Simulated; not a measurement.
## Single-point calculation, with input and output: AlClO

System: AlClO (slab, 6 atoms in the cell).
Method: DFT PBE, spin-orbit coupling, plane waves, PAW; levels and slopes on a dense k mesh at the converged density.

The structure derives from an entry of the Crystallography Open Database. Figures and captions count atoms from 1; the log counts them from 0 in places.

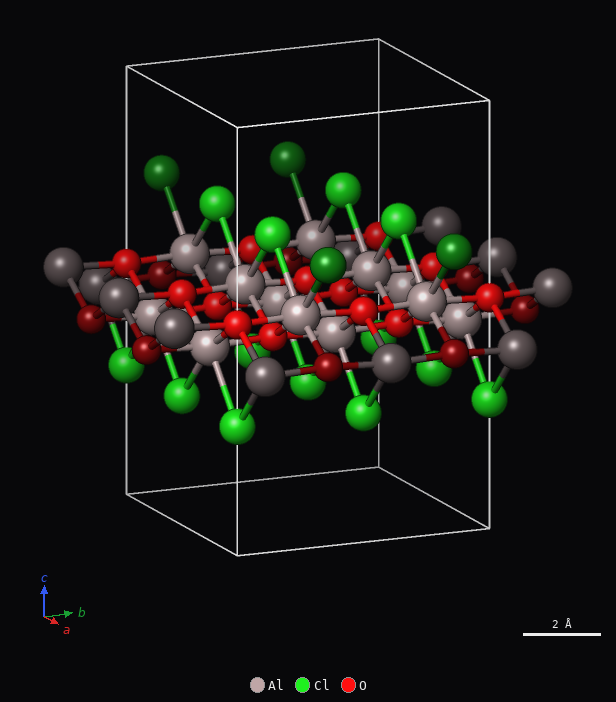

**Figure 1.** The structure (ball-and-stick view of the 2 × 2 repeat of the cell, with the vacuum cut short, seen slightly off an axis; neighbours outside the cell are drawn fainter).

**Input file**
```yaml
crystal:
  lattice:
    - [3.61, 0.0, 0.0]
    - [0.0, 3.62, 0.0]
    - [0.0, 0.0, 17.602]
  atoms:
    - { symbol: Al, position: [0.0, 0.5, 0.53050222] }
    - { symbol: Al, position: [0.5, 0.0, 0.46949778] }
    - { symbol: Cl, position: [0.5, 0.5, 0.63072378] }
    - { symbol: Cl, position: [0.0, 0.0, 0.36927622] }
    - { symbol: O, position: [0.5, 0.5, 0.47385524] }
    - { symbol: O, position: [0.0, 0.0, 0.52614476] }
basis:
  ecutwfc: 420
kpoints:
  mp_grid: { grid: [18, 18, 1] }
hamiltonian:
  xc: pbe
scf:
  occupations: { method: gaussian, width: 0.05 }
output:
  forces: true
  eigenvalues: true
  eigenstates:
    nscf_kmesh: { grid: [40, 40, 1] }
    top_band: c12
    de_dk: true
    localisation: true
checkpoint:
  write: ck
  compress: false
  write_wavefunctions: false
  write_every: 100000
magnetization:
  noncollinear: true
  spin_orbit: true
```

Launch command:
```bash
dft run input.yaml --threads 2 --pin off --max-ram 5120MiB --backend cpu --events-out ev --progress --plain --runs-dir out
```

**Output**
```
Engine: dft, x86_64-unknown-linux-gnu
Pseudopotentials: kind: paw_fr
Pseudopotential: Al, paw_fr, valence charge 3, recommended cutoff 420 eV (normal), Al.paw#standard-fr
Pseudopotential: Cl, paw_fr, valence charge 7, recommended cutoff 420 eV (normal), Cl.paw#standard-fr
Pseudopotential: O, paw_fr, valence charge 6, recommended cutoff 420 eV (normal), O.paw#standard-fr
Functional definition: PBE
  parameter kappa = 0.804
  parameter beta = 0.06672455060314922
  exchange = pbe_x(kappa = kappa, mu = beta*pi^2/3)
  correlation = pbe_c(beta = beta)
non-collinear run that drives no moment, with spin-orbit: no starting moment large enough to seed its density (crystal.atoms[].spin), no starting occupations that ask for one, no magnetisation constraint and no magnetic field, so the semilocal B_xc is pinned to zero
Crystal: 6 atoms, lattice volume = 230.026 Å³
Basis set: ecut = 420 eV, 4467 PW (Γ), exchange–correlation on 50×50×240 points (8 copies of the dense FFT grid, shifted against one another)
Bands: 44, of which v1, the nominal top of the filled ones, is band 32 counted from 1 (31 counted from 0)
Symmetry: 8 space group operations + 8 with time reversal
Magnetic group: BNS 59.406 (UNI 504), of the structure as read, at distance tolerance 6.1e-5 Å
k-points: 100 of 324
Projection manifold: j_resolved (fully-relativistic pseudo-atomic orbitals)
Non-local potential: Al, projectors of the file, l = 0: 2, l = 1: 4, l = 2: 2
Non-local potential: Cl, projectors of the file, l = 0: 2, l = 1: 4, l = 2: 4
Non-local potential: O, projectors of the file, l = 0: 2, l = 1: 4, l = 2: 2
PAW form: soft (Blöchl's): semilocal exchange-correlation on the pseudo side does not see the compensation charge
PAW one-centre angular grid: Al, 110 points (default); XC on 64 Gauss nodes
PAW one-centre angular grid: Cl, 110 points (default); XC on 64 Gauss nodes
PAW one-centre angular grid: O, 110 points (default); XC on 64 Gauss nodes
Initial density: superposition of atomic densities (neutral atoms: chi_scale 0, normalization atom)
Initial wavefunctions: pseudopotential atomic-orbital guess
Functional: x = pbe(κ = 0.804, μ = 0.2195149727645171), c = pbe(β = 0.06672455060314922)
SCF iter   1: F=—  HF=-4379.663473 eV  |F-HF|=—  |Δ(HF+E_count)|=         —  Δρ=7.00e-2  dr2=1.13e1  dr2_m=0.00e0 (ungated)  ethr=3.10e-3  |M|=0.00e0 ∫|m|=0.00e0 μB  |m|>n=0.0e0 m-floor=0.0e0 τ_xc=0.0e0  β_m=0.30  ⟨swp⟩=10.4  Hψ=14439  notcnv=0  defer=104
preconditioner: auto → Resta (q_TF=auto, 1.964 Å⁻¹)  ε∞=2.0  [insulator: Δε(μ)=3.753 eV  Ē_g=12.716 eV  σ=0.050 eV  W_gap=1.00  n_scr=30 (ndim 8)  ℏωp=13.0 eV  f_vac=0.566  D(μ)=0.00/eV (n_scr^D=0)  ε∞_Penn≈2.0  vacuum switching on, ρ_ref=1.2e-2 e/Å³]
spin=Noncollinear: Resta preconditioning applied to the charge; magnetization (m_x, m_y, m_z) channels mix plain (no charge-response kernel on spin).
SCF iter   2: F=—  HF=-4376.680911 eV  |F-HF|=—  |Δ(HF+E_count)|=    2.98e0  Δρ=2.55e-2  dr2=1.68e0  dr2_m=0.00e0 (ungated)  ethr=3.10e-3  |M|=0.00e0 ∫|m|=0.00e0 μB  |m|>n=0.0e0 m-floor=0.0e0 τ_xc=0.0e0  β_m=0.37  ⟨swp⟩=3.4  Hψ=5656  notcnv=0  defer=634
SCF iter   3: F=—  HF=-4376.255905 eV  |F-HF|=—  |Δ(HF+E_count)|=   4.25e-1  Δρ=1.32e-2  dr2=2.33e-1  dr2_m=0.00e0 (ungated)  ethr=3.10e-3  |M|=0.00e0 ∫|m|=0.00e0 μB  |m|>n=0.0e0 m-floor=0.0e0 τ_xc=0.0e0  β_m=0.58  ⟨swp⟩=2.3  Hψ=4093  notcnv=0  defer=634
SCF iter   4: F=—  HF=-4376.217019 eV  |F-HF|=—  |Δ(HF+E_count)|=   3.89e-2  Δρ=2.37e-3  dr2=1.25e-2  dr2_m=0.00e0 (ungated)  ethr=7.27e-4  |M|=0.00e0 ∫|m|=0.00e0 μB  |m|>n=0.0e0 m-floor=0.0e0 τ_xc=0.0e0  β_m=0.59  ⟨swp⟩=2.9  Hψ=3666  notcnv=0  defer=634
SCF iter   5: F=—  HF=-4376.216640 eV  |F-HF|=—  |Δ(HF+E_count)|=   3.79e-4  Δρ=4.43e-4  dr2=3.13e-4  dr2_m=0.00e0 (ungated)  ethr=3.90e-5  |M|=0.00e0 ∫|m|=0.00e0 μB  |m|>n=0.0e0 m-floor=0.0e0 τ_xc=0.0e0  β_m=0.62  ⟨swp⟩=2.6  Hψ=3264  notcnv=0  defer=634
SCF iter   6: F=—  HF=-4376.216856 eV  |F-HF|=—  |Δ(HF+E_count)|=   2.16e-4  Δρ=1.73e-4  dr2=4.03e-5  dr2_m=0.00e0 (ungated)  ethr=9.79e-7  |M|=0.00e0 ∫|m|=0.00e0 μB  |m|>n=0.0e0 m-floor=0.0e0 τ_xc=0.0e0  β_m=0.80  ⟨swp⟩=2.5  Hψ=3985  notcnv=0  defer=634
SCF iter   7: F=—  HF=-4376.216881 eV  |F-HF|=—  |Δ(HF+E_count)|=   2.54e-5  Δρ=2.70e-5  dr2=1.78e-6  dr2_m=0.00e0 (ungated)  ethr=1.26e-7  |M|=0.00e0 ∫|m|=0.00e0 μB  |m|>n=0.0e0 m-floor=0.0e0 τ_xc=0.0e0  β_m=0.81  ⟨swp⟩=2.1  Hψ=3142  notcnv=0  defer=634
SCF iter   8: F=—  HF=-4376.216722 eV  |F-HF|=—  |Δ(HF+E_count)|=   1.60e-4  Δρ=4.02e-6  dr2=2.89e-8  dr2_m=0.00e0 (ungated)  ethr=5.56e-9  |M|=0.00e0 ∫|m|=0.00e0 μB  |m|>n=0.0e0 m-floor=0.0e0 τ_xc=0.0e0  β_m=0.88  ⟨swp⟩=2.2  Hψ=3833  notcnv=0  defer=634
SCF iter   9: F=—  HF=-4376.216722 eV  |F-HF|=—  |Δ(HF+E_count)|=   2.75e-8  Δρ=5.61e-7  dr2=7.93e-10  dr2_m=0.00e0 (ungated)  ethr=9.04e-11  |M|=0.00e0 ∫|m|=0.00e0 μB  |m|>n=0.0e0 m-floor=0.0e0 τ_xc=0.0e0  β_m=0.93  ⟨swp⟩=2.7  Hψ=4488  notcnv=0  defer=634
SCF iter  10: F=-4376.216722 eV  HF=-4376.216722 eV  |F-HF|=5.37e-11  |Δ(HF+E_count)|=  3.06e-10  Δρ=6.56e-8  dr2=8.65e-12  dr2_m=0.00e0 (ungated)  ethr=1.00e-12  |M|=0.00e0 ∫|m|=0.00e0 μB  |m|>n=0.0e0 m-floor=0.0e0 τ_xc=0.0e0  ⟨swp⟩=19.2  Hψ=19922  notcnv=0
SCF 1 converged in 10 iterations: F = -4376.216722 eV  dr2 = 8.65e-12
  greatest PAW one-centre occupation: 0.909 electrons in one spin orbital (limit 2), on the Cl atom at site 3 (counted from 0), in its partial waves of l = 0
```

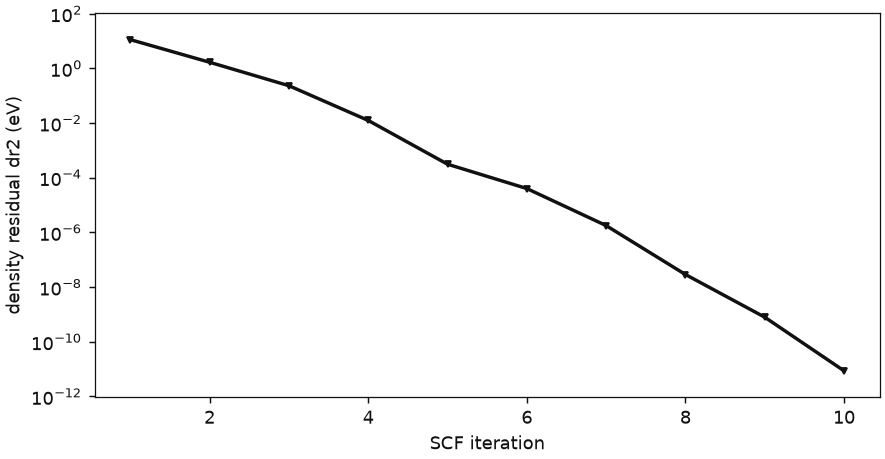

**Figure 2.** Convergence of the self-consistent field: density residual dr2 against the SCF iteration. The residual falls at every step.

```
NSCF: frozen V_eff on 441 k-points
SCF converged after 10 iterations
Magnetization: |M| = 0.0000 μB,  M = (+0.0000, +0.0000, +0.0000) μB
Absolute magnetization: 0.0000 μB (∫|m|)
  site 0: m = (+0.0000, +0.0000, +0.0000) μB, |m| = 0.0000 μB  (R = 0.75 Å)
  site 1: m = (+0.0000, +0.0000, +0.0000) μB, |m| = 0.0000 μB  (R = 0.75 Å)
  site 2: m = (+0.0000, +0.0000, +0.0000) μB, |m| = 0.0000 μB  (R = 1.04 Å)
  site 3: m = (+0.0000, +0.0000, +0.0000) μB, |m| = 0.0000 μB  (R = 1.04 Å)
  site 4: m = (+0.0000, +0.0000, +0.0000) μB, |m| = 0.0000 μB  (R = 0.75 Å)
  site 5: m = (+0.0000, +0.0000, +0.0000) μB, |m| = 0.0000 μB  (R = 0.75 Å)
Free energy (F): -4376.216722 eV
Harris-Foulkes:  -4376.216722 eV  (|F-HF|=5.37e-11)
Internal energy: -4376.216722 eV  (E = F + TS)
E sigma→0 (E₀):  -4376.216722 eV
Fermi energy:    -1.274056 eV
--- Per-component energies (eV) ---
  E_band       = -307.216988
  E_kinetic    = 727.923068
  E_local      = -10857.507057  (includes V_loc(G=0)·N_el)
  E_nonlocal   = 170.008687
  E_hartree    = 5109.339862
  E_xc         = -443.509069
  E_vxc        = -493.466010  (∫ρ·V_xc dr)
  E_paw        = -2569.648786  (= ΣΔE_a)
  E_vpaw       = -72.860700  (= ΣTr[D̂ρ^β])
  E_aug_tail   = 0.005192  (compensation charges beyond the density's cutoff)
  E_ewald      = 3487.171381
  E_smearing   = -0.000000  (= −TS)
  E_closure    = 0.000000  (closes the sum)
  Σ components = -4376.216722   (vs F -4376.216722, Δ=0.00e0)
--- Forces (eV/Å), atoms counted from 1 ---
  atom   1  Al     0.00000000     0.00000000     2.82906742
  atom   2  Al     0.00000000     0.00000000    -2.82906742
  atom   3  Cl     0.00000000     0.00000000    -0.38328965
  atom   4  Cl     0.00000000     0.00000000     0.38328965
  atom   5  O      0.00000000     0.00000000     0.56479098
  atom   6  O      0.00000000     0.00000000    -0.56479098
  max |Σ_I F_I| component: 1.11e-16 eV/Å
--- Band table (eV; the first three rows and the last of 100) ---
  k-point 0: bands = ["-23.4055", "-23.4055", "-21.5458", "-21.5458", "-16.5130", "-16.5130", "-16.3075", "-16.3075", "-10.3632", "-10.3632", "-9.5133", "-9.5133", "-8.1471", "-8.1471", "-7.6192", "-7.6192", "-7.0420", "-7.0420", "-6.2901", "-6.2901", "-5.0108", "-5.0108", "-4.1134", "-4.1134", "-3.9007", "-3.9007", "-3.7032", "-3.7032", "-3.3385", "-3.3385", "-3.2014", "-3.2014", "0.5777", "0.5777", "0.8885", "0.8885", "3.5356", "3.5356", "3.7675", "3.7675", "4.4987", "4.4987", "4.9594", "4.9594"]
  k-point 1: bands = ["-23.3893", "-23.3893", "-21.5554", "-21.5554", "-16.5085", "-16.5085", "-16.3043", "-16.3043", "-10.3824", "-10.3824", "-9.4936", "-9.4936", "-8.1214", "-8.1214", "-7.7583", "-7.7583", "-6.9548", "-6.9548", "-6.3174", "-6.3174", "-4.9908", "-4.9908", "-4.1163", "-4.1163", "-3.9000", "-3.9000", "-3.7310", "-3.7310", "-3.3957", "-3.3957", "-3.2265", "-3.2265", "0.6378", "0.6378", "0.9495", "0.9495", "3.5478", "3.5478", "3.7170", "3.7170", "4.5331", "4.5331", "4.9709", "4.9709"]
  k-point 2: bands = ["-23.3415", "-23.3415", "-21.5847", "-21.5847", "-16.4954", "-16.4954", "-16.2955", "-16.2955", "-10.4323", "-10.4323", "-9.4345", "-9.4345", "-8.0560", "-8.0560", "-8.0439", "-8.0439", "-6.8155", "-6.8155", "-6.3993", "-6.3993", "-4.9348", "-4.9348", "-4.1232", "-4.1232", "-3.9001", "-3.9001", "-3.8141", "-3.8141", "-3.5478", "-3.5478", "-3.2901", "-3.2901", "0.8044", "0.8044", "1.1247", "1.1247", "3.5709", "3.5709", "3.5789", "3.5789", "4.6343", "4.6343", "5.0033", "5.0033"]
  k-point 99: bands = ["-22.2168", "-22.2168", "-22.2168", "-22.2168", "-15.9746", "-15.9746", "-15.9746", "-15.9746", "-11.6073", "-11.6073", "-11.6073", "-11.6073", "-7.3581", "-7.3581", "-7.3581", "-7.3581", "-7.2277", "-7.2277", "-7.2277", "-7.2277", "-5.5322", "-5.5322", "-5.5322", "-5.5322", "-4.2770", "-4.2770", "-4.2770", "-4.2770", "-3.9607", "-3.9607", "-3.9607", "-3.9607", "3.6972", "3.6972", "3.6972", "3.6972", "4.4732", "4.4732", "4.4732", "4.4732", "5.0674", "5.0674", "5.0674", "5.0674"]
```

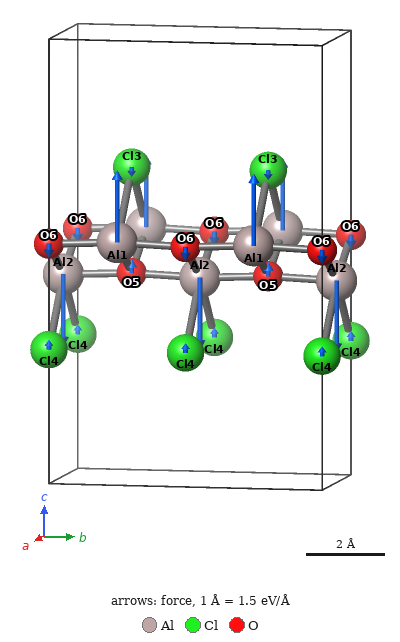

**Figure 3.** Forces on the atoms as blue arrows (ball-and-stick view of the 1 × 2 repeat of the cell, with the vacuum cut short, seen slightly off an axis; atoms are numbered from 1 in the order of the input). The largest act on Al1, Al2 (2.83 eV/Å). The geometry is not a stationary point of this energy.

**Summary**

```json
{"quantity": "outcome", "value": "converged"}
{"quantity": "electrons treated", "value": "32"}
{"quantity": "free energy", "value": "−4376.2167 eV"}
{"quantity": "Fermi energy", "value": "−1.274 eV"}
{"quantity": "gap on the k-point mesh", "value": "3.70 eV"}
{"quantity": "net moment of the cell", "value": "0.00 μB"}
{"quantity": "integrated absolute moment", "value": "0.00 μB"}
{"quantity": "largest force (length of the vector)", "value": "2.829 eV/Å"}
{"quantity": "hardware", "value": "2 threads of Intel Xeon @ 2.50GHz (Skylake/Cascade Lake), 96 GiB of memory available, shared host"}
{"quantity": "wall time", "value": "14 min (CPU time 27 min)"}
{"quantity": "peak memory", "value": "4.3 GiB"}
```
